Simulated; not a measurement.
# Magnetic order in a calculation of YCoC

YCoC, tetragonal, space group P4/mmm (No. 123). Collinear spins, PBE. Red arrows stand for moments up, blue ones for moments down; the arrows' direction in space is only a way to draw them. Other atoms are drawn small. Thin lines mark a cell that repeats in the calculation.

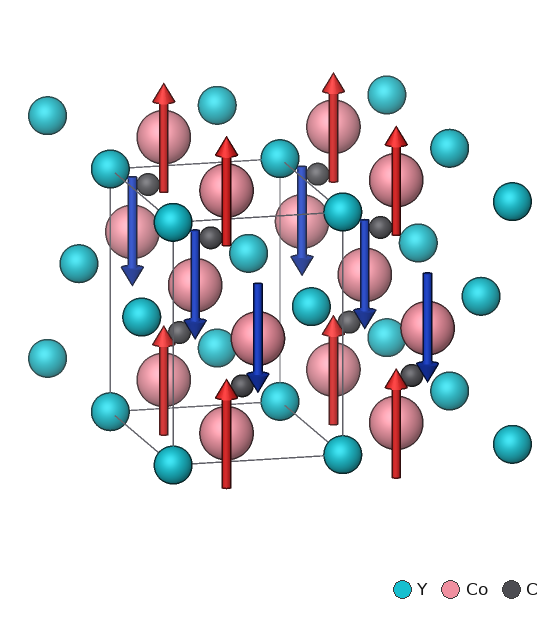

The Co atoms carry 0.51 μB each, as the program attributes them to the atoms. Counted once each, as many moments point up as down, so the order is antiferromagnetic; the picture shows some atoms more than once. Seen from any one Co atom, of the 4 Co at 3.57 Å, 2 are parallel and 2 antiparallel; both Co at 3.62 Å are antiparallel; all four Co at 5.05 Å are antiparallel. Whether this order is the lowest in energy takes runs of other orders to tell.

The run (SCF, PBE, spin-polarised, YCoC, 6 atoms, k-mesh 10×5×10, cutoff 420 eV) took 20 s on 2 threads of Arm Neoverse V2, shared host.
